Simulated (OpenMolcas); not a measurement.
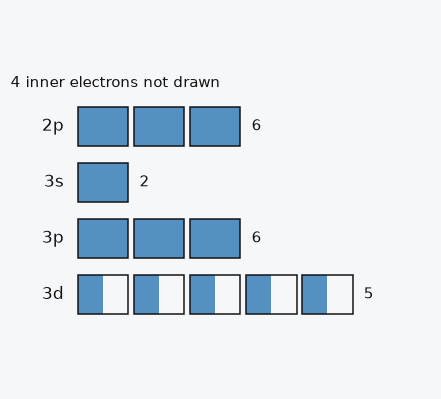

*The outer shells of the leading configuration of the lowest level: a box for each of the 2l + 1 orbitals, shaded by the share of the shell that is filled, with the electron count at the right.*

## Multiconfigurational calculation: Co⁴⁺ (part 1 of 2)

- system: Co⁴⁺, among 6 point charges of −2.2 e at 2.26 Å, octahedron (Oh), whose field is part of the energies.
- method: state-averaged CASSCF, active space 5 electrons in the shell 3d, basis ANO-RCC-VDZP, DKH2 scalar Hamiltonian, spin-orbit coupling by RASSI with atomic mean-field integrals (OpenMolcas)

**Results in brief**

```tsv
quantity	value
outcome	converged
energy of the lowest spin-free term	−1400.39854 hartree
energy of the lowest spin-orbit level	−1400.39878 hartree
largest spread among components of a term	0.0 cm⁻¹
hardware	1 thread of Arm Neoverse N1, 24 GiB of memory available, shared host
wall time	37 s
```

**Notes**

Without dynamic correlation the splittings between terms come out too large, often by 20 to 50 %. To bear in mind: point charges lack covalency, field too small at true ligand charges; small active space favours high spin, ground spin may be wrong.

**Input**
```
&GATEWAY
Coord
1

Co 0.0 0.0 0.0
Basis=ANO-RCC-VDZP
Group=XYZ
NoMove
AngMom=0.0 0.0 0.0
AMFI
XField
3 Angstrom 0
2.260000 0.000000 0.000000 -2.200000
0.000000 2.260000 0.000000 -2.200000
0.000000 0.000000 2.260000 -2.200000
&SEWARD
&RASSCF
FileOrb=start.orb
Symmetry=1
Spin=6
nActEl=5 0 0
Inactive=3 6
Ras2=5 0
CIRoot=1 1 1
SDav=1
CIMx=300
Iter=120 100
PrWF=0.3
OrbListing=Nothing
MaxOrb=0
>>> COPY $Project.JobIph JOB001
&RASSCF
FileOrb=start.orb
Symmetry=1
Spin=4
nActEl=5 0 0
Inactive=3 6
Ras2=5 0
CIRoot=24 24 1
SDav=24
CIMx=300
Iter=120 100
PrWF=0.3
OrbListing=Nothing
MaxOrb=0
>>> COPY $Project.JobIph JOB002
&RASSCF
FileOrb=start.orb
Symmetry=1
Spin=2
nActEl=5 0 0
Inactive=3 6
Ras2=5 0
CIRoot=75 75 1
SDav=75
CIMx=300
Iter=120 100
PrWF=0.3
OrbListing=Nothing
MaxOrb=0
>>> COPY $Project.JobIph JOB003
&RASSI
NrOfJobIphs=3 1 24 75
1
1 2 3 4 5 6 7 8 9 10 11 12 13 14 15 16 17 18 19 20 21 22 23 24
1 2 3 4 5 6 7 8 9 10 11 12 13 14 15 16 17 18 19 20 21 22 23 24 25 26 27
28 29 30 31 32 33 34 35 36 37 38 39 40 41 42 43 44 45 46 47 48 49 50 51
52 53 54 55 56 57 58 59 60 61 62 63 64 65 66 67 68 69 70 71 72 73 74 75
IphNames
JOB001
JOB002
JOB003
EJob
SpinOrbit
DIPRint=1.0
SOCoupling=1000.0
Subsets=2
Property=9
'ANGMOM' 1 'ANGMOM' 2 'ANGMOM' 3 'MLTPL  1' 1 'MLTPL  1' 2 'MLTPL  1' 3
'AMFI' 1 'AMFI' 2 'AMFI' 3
SOProperty=3
'ANGMOM' 1 'ANGMOM' 2 'ANGMOM' 3
```

The file start.orb holds starting orbitals from an earlier step. A driver script formed the levels outside the program, from RASSI's spin-orbit matrix and the active-space energies, averaged over the components of each term or state.

Run as:
```bash
OMP_NUM_THREADS=1 MOLCAS_MEM=1689 MOLCAS_PROJECT=a pymolcas a.inp > a.log  # once for each step of the input, in one work folder
```

**Output (extracts)**
```
--- SEWARD ---
Basis set label: CO.ANO-RCC...5S4P2D1F.

      Electronic valence basis set:
      ------------------
      Associated Effective Charge  27.000000 au
      Associated Actual Charge     27.000000 au
      Nuclear Model: Point charge

      Shell  nPrim  nBasis  Cartesian Spherical Contaminant
         s      21       5        X
         p      15       4        X
         d      10       2                 X
         f       6       1                 X
                  Relativistic Douglas-Kroll-Hess integrals:
                    - DKH order of Hamiltonian: 2
                    - DKH order of Properties : 0
                  Atomic mean-field integrals
--- RASSCF ---
Wave function specifications:
      -----------------------------

      Number of closed shell electrons          18
      Number of electrons in active shells       5
      Max number of holes in RAS1 space          0
      Max nr of electrons in RAS3 space          0
      Number of inactive orbitals                9
      Number of active orbitals                  5
      Number of secondary orbitals              20
      Spin quantum number                      2.5
      State symmetry                             1
Orbital specifications:
      -----------------------

      Symmetry species                           1   2
                                                ag  au
      Frozen orbitals                            0   0
      Inactive orbitals                          3   6
      Active orbitals                            5   0
      RAS1 orbitals                              0   0
      RAS2 orbitals                              5   0
      RAS3 orbitals                              0   0
      Secondary orbitals                         7  13
      Deleted orbitals                           0   0
      Number of basis functions                 15  19
      Number of CSFs                             1
      Number of root(s) required                 1
      Iter CI   SX   CI       RASSCF       Energy    max ROT     max BLB   max BLB  Level Ln srch  Step   QN
          iter iter root      energy       change     param      element    value   shift minimum  type update
 Nr of preliminary CI iterations:   1
      Total energies have been shifted. Add                -1000.00 au
        1   1    5    1  -399.62824317    0.00E+00  -2.22E-01*   5  11 2 -7.19E-01*  0.00   0.00    SX    NO
        2   1    5    1  -400.36908554   -7.41E-01*  2.76E-02    6  12 2  3.22E-01*  0.00   0.00    SX    NO
        3   1    4    1  -400.39427613   -2.52E-02* -2.44E-02    5  11 2 -5.40E-02*  0.00   0.00    SX    NO
        4   1    4    1  -400.39747808   -3.20E-03* -1.13E-02    6  12 2  3.93E-02*  0.00   0.00    SX    NO
        5   1    4    1  -400.39825120   -7.73E-04*  3.92E-03    6  12 2 -1.90E-02*  0.00   0.66    QN   YES
        6   1    3    1  -400.39854480   -2.94E-04*  1.16E-04    4  11 1  2.98E-04*  0.00   1.02    QN   YES
        7   1    3    1  -400.39854497   -1.74E-07* -2.00E-06    4  10 2  1.86E-05   0.00   1.01    QN   YES
        8   1    2    1  -400.39854497   -1.79E-10   1.73E-07    6  12 2  1.98E-06   0.00   1.11    QN   YES
      Convergence after  8 iterations
        9   1    2    1  -400.39854497   -3.87E-12   1.73E-07    3   9 1 -1.69E-08   0.00   1.11    QN   YES
      Natural orbitals and occupation numbers for root  1
      sym 1:   1.000000   1.000000   1.000000   1.000000   1.000000
::    RASSCF root number  1 Total energy:  -1400.39854497
--- RASSCF ---
Wave function specifications:
      -----------------------------

      Number of closed shell electrons          18
      Number of electrons in active shells       5
      Max number of holes in RAS1 space          0
      Max nr of electrons in RAS3 space          0
      Number of inactive orbitals                9
      Number of active orbitals                  5
      Number of secondary orbitals              20
      Spin quantum number                      1.5
      State symmetry                             1
Orbital specifications:
      -----------------------

      Symmetry species                           1   2
                                                ag  au
      Frozen orbitals                            0   0
      Inactive orbitals                          3   6
      Active orbitals                            5   0
      RAS1 orbitals                              0   0
      RAS2 orbitals                              5   0
      RAS3 orbitals                              0   0
      Secondary orbitals                         7  13
      Deleted orbitals                           0   0
      Number of basis functions                 15  19
      Number of CSFs                            24
      Number of root(s) required                24
      Iter CI   SX   CI       RASSCF       Energy    max ROT     max BLB   max BLB  Level Ln srch  Step   QN
          iter iter root      energy       change     param      element    value   shift minimum  type update
 Nr of preliminary CI iterations:   1
      Total energies have been shifted. Add                -1000.00 au
        1   1    3    0  -400.15329024    0.00E+00   1.39E-02    7  14 1 -2.52E-02*  0.00   0.00    SX    NO
        2   1    4    0  -400.15440316   -1.11E-03* -4.79E-03    6  10 2 -2.02E-02*  0.00   0.00    SX    NO
        3   1    4    0  -400.15456992   -1.67E-04*  2.73E-03    6  10 2  8.40E-03*  0.00   0.00    SX    NO
        4   1    4    0  -400.15461263   -4.27E-05* -1.39E-03    6  10 2 -4.57E-03*  0.00   0.00    SX    NO
        5   1    4    0  -400.15462413   -1.15E-05*  4.74E-04    6  10 2  2.34E-03*  0.00   0.66    QN   YES
        6   1    2    0  -400.15462834   -4.21E-06*  7.92E-07    6  10 2  2.89E-06   0.00   1.00    QN   YES
        7   1    2    0  -400.15462834   -1.09E-11   1.44E-08    6   7 2  1.17E-07   0.00   1.00    QN   YES
      Convergence after  7 iterations
        8   1    2    0  -400.15462834   -6.82E-13   1.44E-08    6   7 2  1.21E-08   0.00   1.00    QN   YES
      Natural orbitals and occupation numbers for root  1
      sym 1:   1.003215   1.229778   0.905159   1.095779   0.766068
      Natural orbitals and occupation numbers for root  2
      sym 1:   0.917204   1.007019   1.238375   1.083255   0.754147
      Natural orbitals and occupation numbers for root  3
      sym 1:   1.006989   1.281327   0.715505   1.039570   0.956609
::    RASSCF root number  1 Total energy:  -1400.20682052
::    RASSCF root number  2 Total energy:  -1400.20682052
::    RASSCF root number  3 Total energy:  -1400.20682052
::    RASSCF root number  4 Total energy:  -1400.20619987
::    RASSCF root number  5 Total energy:  -1400.20619987
::    RASSCF root number  6 Total energy:  -1400.20619987
::    RASSCF root number  7 Total energy:  -1400.20591576
::    RASSCF root number  8 Total energy:  -1400.20591576
::    RASSCF root number  9 Total energy:  -1400.20577307
::    RASSCF root number 10 Total energy:  -1400.17511115
::    RASSCF root number 11 Total energy:  -1400.17511115
::    RASSCF root number 12 Total energy:  -1400.17511115
::    RASSCF root number 13 Total energy:  -1400.15969274
::    RASSCF root number 14 Total energy:  -1400.15969274
::    RASSCF root number 15 Total energy:  -1400.15969274
::    RASSCF root number 16 Total energy:  -1400.15910873
::    RASSCF root number 17 Total energy:  -1400.15910873
::    RASSCF root number 18 Total energy:  -1400.07666846
::    RASSCF root number 19 Total energy:  -1400.07666846
::    RASSCF root number 20 Total energy:  -1400.07666846
::    RASSCF root number 21 Total energy:  -1400.07559142
::    RASSCF root number 22 Total energy:  -1400.07559142
::    RASSCF root number 23 Total energy:  -1400.07559142
::    RASSCF root number 24 Total energy:  -1400.07500562
--- RASSCF ---
Wave function specifications:
      -----------------------------

      Number of closed shell electrons          18
      Number of electrons in active shells       5
      Max number of holes in RAS1 space          0
      Max nr of electrons in RAS3 space          0
      Number of inactive orbitals                9
      Number of active orbitals                  5
      Number of secondary orbitals              20
      Spin quantum number                      0.5
      State symmetry                             1
Orbital specifications:
      -----------------------

      Symmetry species                           1   2
                                                ag  au
      Frozen orbitals                            0   0
      Inactive orbitals                          3   6
      Active orbitals                            5   0
      RAS1 orbitals                              0   0
      RAS2 orbitals                              5   0
      RAS3 orbitals                              0   0
      Secondary orbitals                         7  13
      Deleted orbitals                           0   0
      Number of basis functions                 15  19
      Number of CSFs                            75
      Number of root(s) required                75
      Iter CI   SX   CI       RASSCF       Energy    max ROT     max BLB   max BLB  Level Ln srch  Step   QN
          iter iter root      energy       change     param      element    value   shift minimum  type update
 Nr of preliminary CI iterations:   1
      Total energies have been shifted. Add                -1000.00 au
        1   1    3    0  -400.00908730    0.00E+00   7.73E-03    8  15 1 -1.53E-02*  0.00   0.00    SX    NO
        2   1    4    0  -400.00949662   -4.09E-04*  2.62E-03    6  10 2 -1.23E-02*  0.00   0.00    SX    NO
        3   1    4    0  -400.00955705   -6.04E-05* -1.50E-03    6  10 2  5.05E-03*  0.00   0.00    SX    NO
        4   1    4    0  -400.00957249   -1.54E-05* -7.59E-04    6  10 2 -2.75E-03*  0.00   0.00    SX    NO
        5   1    4    0  -400.00957661   -4.13E-06*  2.60E-04    6  10 2  1.41E-03*  0.00   0.66    QN   YES
        6   1    2    0  -400.00957811   -1.50E-06*  3.55E-07    8  15 1 -9.49E-07   0.00   1.00    QN   YES
        7   1    2    0  -400.00957811   -3.18E-12   1.49E-08    6  10 2 -1.03E-07   0.00   1.01    QN   YES
      Convergence after  7 iterations
        8   1    2    0  -400.00957811    1.36E-12   1.49E-08    6  10 2 -1.00E-08   0.00   1.01    QN   YES
      Natural orbitals and occupation numbers for root  1
      sym 1:   0.813501   1.170923   1.012723   1.182078   0.820775
      Natural orbitals and occupation numbers for root  2
      sym 1:   0.815325   1.182424   1.004780   1.181602   0.815869
      Natural orbitals and occupation numbers for root  3
      sym 1:   0.820726   1.012585   1.171087   1.182102   0.813501
::    RASSCF root number  1 Total energy:  -1400.12514280
::    RASSCF root number  2 Total energy:  -1400.12514280
::    RASSCF root number  3 Total energy:  -1400.12514280
::    RASSCF root number  4 Total energy:  -1400.12495269
::    RASSCF root number  5 Total energy:  -1400.12464817
::    RASSCF root number  6 Total energy:  -1400.12464817
::    RASSCF root number  7 Total energy:  -1400.12464817
::    RASSCF root number  8 Total energy:  -1400.12459733
::    RASSCF root number  9 Total energy:  -1400.12459733
::    RASSCF root number 10 Total energy:  -1400.12459733
::    RASSCF root number 11 Total energy:  -1400.12451229
::    RASSCF root number 12 Total energy:  -1400.12451229
::    RASSCF root number 13 Total energy:  -1400.12402169
::    RASSCF root number 14 Total energy:  -1400.09028980
::    RASSCF root number 15 Total energy:  -1400.09028980
::    RASSCF root number 16 Total energy:  -1400.09028980
::    RASSCF root number 17 Total energy:  -1400.08752553
::    RASSCF root number 18 Total energy:  -1400.08752553
::    RASSCF root number 19 Total energy:  -1400.08132816
::    RASSCF root number 20 Total energy:  -1400.08132816
::    RASSCF root number 21 Total energy:  -1400.08132816
::    RASSCF root number 22 Total energy:  -1400.08097698
::    RASSCF root number 23 Total energy:  -1400.07876900
::    RASSCF root number 24 Total energy:  -1400.07876900
::    RASSCF root number 25 Total energy:  -1400.07876900
::    RASSCF root number 26 Total energy:  -1400.06196315
::    RASSCF root number 27 Total energy:  -1400.06196315
::    RASSCF root number 28 Total energy:  -1400.06196315
::    RASSCF root number 29 Total energy:  -1400.06152351
::    RASSCF root number 30 Total energy:  -1400.06152351
```

(Continued in part 2.)
